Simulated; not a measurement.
# BH4PS: a spread of methods and bases, part 2 of 2

Gaussian basis; the settings change from run to run. Earlier steps stand in the parts before.

## 7. wB97X-V/def2-SVP

Set apart from the defaults: atoms shaken by 0.03 Å, relativity set to scalar, high accuracy, the search for lower states set to off.

The input, in.yaml:

```yaml
crystal:
  periodic: [false, false, false]
  atoms:
    - {symbol: P, position_ang: [-0.699247, 0.327758, -1.090961]}
    - {symbol: B, position_ang: [0.399815, 0.492433, 0.355510]}
    - {symbol: S, position_ang: [1.592999, -0.664379, 1.019910]}
    - {symbol: H, position_ang: [-1.082678, -0.977195, -0.982294]}
    - {symbol: H, position_ang: [-1.839588, 0.861802, -0.571735]}
    - {symbol: H, position_ang: [0.495884, 1.565167, 0.930770]}
    - {symbol: H, position_ang: [1.257572, -1.675732, 0.135813]}
basis:
  gaussian: {orbitals: def2-SVP}
hamiltonian: {xc: {name: wB97X-V}, pseudopotentials: {relativity: scalar}}
accuracy: high
scf: {lower_state_search: off}
output: {forces: true}
```

Run with:

```sh
$ dft run in.yaml --threads 2 --pin off --events-out ev --progress --plain --max-ram 4352MiB
```

Log, shortened:

```text
Functional definition: wB97X-V
  name "wB97X-V"
  cite "Mardirossian & Head-Gordon, Phys. Chem. Chem. Phys. 16, 9904 (2014) doi:10.1039/C3CP54374A"
  cite "Becke, J. Chem. Phys. 107, 8554 (1997) doi:10.1063/1.475007"
  cite "Vydrov & Van Voorhis, J. Chem. Phys. 133, 244103 (2010) doi:10.1063/1.3521275"
[...]
      + integral(e_c_pw_opposite_spin*poly(b97_u_opposite, cos0, cos1)) + vv10(b, c)
[...]
1549 factors; integrals over basis functions are off by at most 3.8e-9 eV
328 factors; integrals over basis functions are off by at most 2.3e-9 eV
[...]
mean field -20902.14762590 eV, -768.1397572672 hartree, gradient 4.7e-8 eV, S^2 0.000000; 0 other end points of the search recorded, 0 dependent functions left out
[...]
reference -20902.14762575 eV, -768.1397572619 hartree; 20, 20 occupied and 50, 50 virtual orbitals, 1549 factors
Total energy: -20902.14762575 eV, -768.1397572619 hartree
Relativity: scalar
Atom 0 at    -0.699247     0.327758    -1.090961 Å, force     0.596500     0.454509    -1.726624 eV/Å
Atom 1 at     0.399815     0.492433     0.355510 Å, force     1.302974     0.732859     1.771502 eV/Å
Atom 2 at     1.592999    -0.664379     1.019910 Å, force    -0.610926    -0.690101    -1.076690 eV/Å
Atom 3 at    -1.082678    -0.977195    -0.982294 Å, force    -0.325528    -1.405352     0.011096 eV/Å
Atom 4 at    -1.839588     0.861802    -0.571735 Å, force    -1.154889     0.697489     0.522901 eV/Å
Atom 5 at     0.495884     1.565167     0.930770 Å, force    -0.231770    -0.149694    -0.208341 eV/Å
Atom 6 at     1.257572    -1.675732     0.135813 Å, force     0.423639     0.360290     0.706156 eV/Å
Dipole moment:    -0.175949    -0.190104    -0.023486 e Å
Checks for a lower state left out: stability, starts, cluster_reference, orbital_swaps, neighbouring_geometries, increment
```

It took 21 s on 2 threads of Intel Xeon at 2.50GHz, shared host.

Largest force 2.318 eV/Å, dipole 1.25 D.

## 8. PBEsol/def2-TZVP

This run has the search for lower states set to full.

The input, in.yaml:

```yaml
crystal:
  periodic: [false, false, false]
  atoms:
    - {symbol: P, position_ang: [-0.697364, 0.337898, -1.101059]}
    - {symbol: B, position_ang: [0.420569, 0.519180, 0.413661]}
    - {symbol: S, position_ang: [1.573026, -0.691304, 1.004200]}
    - {symbol: H, position_ang: [-1.101357, -1.011831, -0.958982]}
    - {symbol: H, position_ang: [-1.870877, 0.925381, -0.571904]}
    - {symbol: H, position_ang: [0.482532, 1.573113, 0.970599]}
    - {symbol: H, position_ang: [1.254671, -1.720537, 0.197786]}
basis:
  gaussian: {orbitals: def2-TZVP}
hamiltonian: {xc: {name: PBEsol}}
scf: {lower_state_search: full}
```

Same command.

Log:

```text
Functional definition: PBEsol
  name "PBEsol"
  cite "Perdew et al., Phys. Rev. Lett. 100, 136406 (2008) doi:10.1103/PhysRevLett.100.136406"
  cite "Perdew, Burke & Ernzerhof, Phys. Rev. Lett. 77, 3865 (1996) doi:10.1103/PhysRevLett.77.3865"
  parent pbesol
  exchange = pbesol_x
  correlation = pbesol_c
876 factors; their error is unknown
mean field evaluation 1: about -20815.5611 eV, gradient 3.5e1 eV
mean field evaluation 2: about -20808.7320 eV, gradient 5.5e1 eV
mean field evaluation 4: about -20819.5442 eV, gradient 2.9e0 eV
mean field evaluation 8: about -20819.5630 eV, gradient 7.2e-2 eV
mean field evaluation 16: about -20819.5520 eV, gradient 9.2e-5 eV
mean field -20819.55197032 eV, -765.1044229100 hartree, gradient 9.4e-6 eV, S^2 0.000000; 0 other end points of the search recorded, 0 dependent functions left out
reference -20819.55200773 eV, -765.1044242847 hartree; 20, 20 occupied and 109, 109 virtual orbitals, 876 factors
Total energy: -20819.55200773 eV, -765.1044242847 hartree
```

Wall time 2.2 s (2 threads of Intel Xeon at 2.50GHz, shared host).

## 9. B2PLYP/aug-cc-pVDZ

Set apart from the defaults: atoms shaken by 0.03 Å, a point charge of 1.00 e beside it.

The input, in.yaml:

```yaml
crystal:
  periodic: [false, false, false]
  atoms:
    - {symbol: P, position_ang: [-0.708363, 0.384951, -1.095651]}
    - {symbol: B, position_ang: [0.441399, 0.517799, 0.405647]}
    - {symbol: S, position_ang: [1.499285, -0.726475, 0.977550]}
    - {symbol: H, position_ang: [-1.156330, -1.008652, -0.955219]}
    - {symbol: H, position_ang: [-1.860521, 0.921411, -0.475022]}
    - {symbol: H, position_ang: [0.515188, 1.600838, 0.937559]}
    - {symbol: H, position_ang: [1.301362, -1.659148, 0.186770]}
basis:
  gaussian: {orbitals: aug-cc-pVDZ, point_charges: [{charge: 1.00, position_ang: [4.449, -0.557, 0.998]}]}
hamiltonian: {xc: {name: B2PLYP}}
output: {forces: true}
```

Same command.

Log, shortened:

```text
Functional definition: B2PLYP
  name "B2PLYP"
  cite "Grimme, J. Chem. Phys. 124, 034108 (2006) doi:10.1063/1.2148954"
  cite "Becke, Phys. Rev. A 38, 3098 (1988) doi:10.1103/PhysRevA.38.3098"
  cite "Lee, Yang & Parr, Phys. Rev. B 37, 785 (1988) doi:10.1103/PhysRevB.37.785"
[...]
1123 factors; integrals over basis functions are off by at most 9.7e-4 eV
[...]
mean field -20855.12102361 eV, -766.4115615089 hartree, gradient 3.8e-6 eV, S^2 0.000000; 0 other end points of the search recorded, 0 dependent functions left out
11 core orbitals not correlated: weight in the atoms' cores, before any rotation towards them, 1.000 or more for the frozen orbitals, at most 0.000 for the correlated occupied ones
reference -20855.12123134 eV, -766.4115691427 hartree; 9, 9 occupied and 93, 93 virtual orbitals, 1123 factors
second order -12.29173745 eV of doubles, -0.00000000 eV of singles
[...]
Total energy: -20858.44000045 eV, -766.5335316581 hartree
Atom 0 at    -0.708363     0.384951    -1.095651 Å, force    -0.427528    -1.075581     0.028595 eV/Å
Atom 1 at     0.441399     0.517799     0.405647 Å, force    -1.396495     2.074461    -0.738053 eV/Å
Atom 2 at     1.499285    -0.726475     0.977550 Å, force     3.012867     1.473991     3.505283 eV/Å
Atom 3 at    -1.156330    -1.008652    -0.955219 Å, force     0.421585     0.720555    -0.186087 eV/Å
Atom 4 at    -1.860521     0.921411    -0.475022 Å, force    -0.109123     0.286575     0.029513 eV/Å
Atom 5 at     0.515188     1.600838     0.937559 Å, force     0.134243    -0.393848     0.011298 eV/Å
Atom 6 at     1.301362    -1.659148     0.186770 Å, force    -0.732096    -3.095218    -2.637087 eV/Å
Dipole moment:    -0.850459    -0.029673    -0.230685 e Å
```

Wall time 13 s (2 threads of Intel Xeon at 2.50GHz, shared host).

Largest force 4.851 eV/Å, dipole 4.23 D.

## 10. B3LYP5/aug-pcseg-2

This run has density fitting with cc-pVTZ-jkfit.

The input, in.yaml:

```yaml
crystal:
  periodic: [false, false, false]
  atoms:
    - {symbol: P, position_ang: [-0.697364, 0.337898, -1.101059]}
    - {symbol: B, position_ang: [0.420569, 0.519180, 0.413661]}
    - {symbol: S, position_ang: [1.573026, -0.691304, 1.004200]}
    - {symbol: H, position_ang: [-1.101357, -1.011831, -0.958982]}
    - {symbol: H, position_ang: [-1.870877, 0.925381, -0.571904]}
    - {symbol: H, position_ang: [0.482532, 1.573113, 0.970599]}
    - {symbol: H, position_ang: [1.254671, -1.720537, 0.197786]}
basis:
  gaussian: {orbitals: aug-pcseg-2, fitting: {mean_field: cc-pVTZ-jkfit}}
hamiltonian: {xc: {name: B3LYP5}}
output: {forces: true}
```

Same command.

Log, shortened:

```text
Functional definition: B3LYP5
  name "B3LYP5"
  cite "Stephens, Devlin, Chabalowski & Frisch, J. Phys. Chem. 98, 11623 (1994) doi:10.1021/j100096a001"
  cite "Becke, Phys. Rev. A 38, 3098 (1988) doi:10.1103/PhysRevA.38.3098"
  cite "Lee, Yang & Parr, Phys. Rev. B 37, 785 (1988) doi:10.1103/PhysRevB.37.785"
  cite "Vosko, Wilk & Nusair, Can. J. Phys. 58, 1200 (1980) doi:10.1139/p80-159"
[...]
441 factors; integrals over basis functions are off by at most 9.0e-1 eV
[...]
mean field -20864.65050475 eV, -766.7617634813 hartree, gradient 2.2e-5 eV, S^2 0.000000; 0 other end points of the search recorded, 0 dependent functions left out
[...]
reference -20864.65079164 eV, -766.7617740245 hartree; 20, 20 occupied and 218, 218 virtual orbitals, 441 factors
Total energy: -20864.65079164 eV, -766.7617740245 hartree
Atom 0 at    -0.697364     0.337898    -1.101059 Å, force    -0.136727    -0.010139    -0.086101 eV/Å
Atom 1 at     0.420569     0.519180     0.413661 Å, force    -0.013634     0.273321     0.108856 eV/Å
Atom 2 at     1.573026    -0.691304     1.004200 Å, force     0.146522    -0.121995     0.089216 eV/Å
Atom 3 at    -1.101357    -1.011831    -0.958982 Å, force    -0.002134     0.016237    -0.023444 eV/Å
Atom 4 at    -1.870877     0.925381    -0.571904 Å, force    -0.001086    -0.000857    -0.025586 eV/Å
Atom 5 at     0.482532     1.573113     0.970599 Å, force    -0.008991    -0.113229    -0.062519 eV/Å
Atom 6 at     1.254671    -1.720537     0.197786 Å, force     0.016049    -0.043338    -0.000421 eV/Å
Dipole moment:    -0.111942    -0.157557    -0.003434 e Å
```

It took 8.1 s on 2 threads of Intel Xeon at 2.50GHz, shared host.

Largest force 0.295 eV/Å, dipole 0.93 D.

## 11. The runs in one table

| level | charge | multiplicity | geometry | functions | energy (eV) | time |
| --- | --- | --- | --- | --- | --- | --- |
| PBE0-DH/cc-pVDZ | 0 | 1 | relaxed | 70 | -20856.581 | 5 s |
| PBEsol/def2-mTZVPP | 0 | 1 | relaxed | 93 | -20819.204 | 1.9 s |
| BHLYP/def2-TZVPP | 0 | 1 | shaken | 171 | -20866.720 | 9 s |
| B3LYP5/def2-SVP | 0 | 3 | relaxed | 70 | -20852.125 | 4.5 s |
| BLYP/6-31++G** | 0 | 3 | relaxed | 89 | -20860.758 | 12 s |
| wB97X-V/def2-SVP | 0 | 1 | shaken | 70 | -20902.148 | 21 s |
| PBEsol/def2-TZVP | 0 | 1 | relaxed | 129 | -20819.552 | 2.2 s |
| B2PLYP/aug-cc-pVDZ | 0 | 1 | shaken, point charge | 113 | -20858.440 | 13 s |
| B3LYP5/aug-pcseg-2 | 0 | 1 | relaxed | 238 | -20864.651 | 8.1 s |

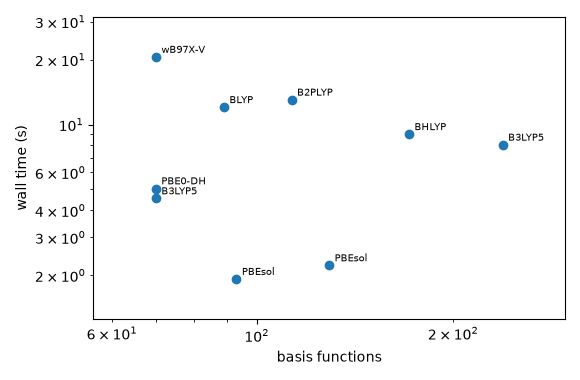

Wall time against the number of basis functions (shared host).

## 12. Outcome

What follows sums up all 2 parts.

| quantity | value |
| --- | --- |
| runs | 9 |
| quickest | PBEsol/def2-mTZVPP, 1.9 s |
| slowest | wB97X-V/def2-SVP, 21 s |
| spread of total energies, same state and geometry | 45.4 eV |
| dipole, same state and geometry | 0.93 to 1.14 D |

In words: wB97X-V/def2-SVP took 11 times as long as PBEsol/def2-mTZVPP. The jobs differ in tasks and options as well as level. The totals spread over 45 eV; they can't be compared across methods or bases. At the PBE0-D4/def2-TZVP geometry and in the same state, runs without warnings or point charges leave forces up to 0.49 eV/Å (PBEsol/def2-mTZVPP), against 2.3 eV/Å where the atoms were moved. At that geometry and state the dipole changes by 23 % between the lowest and highest value.
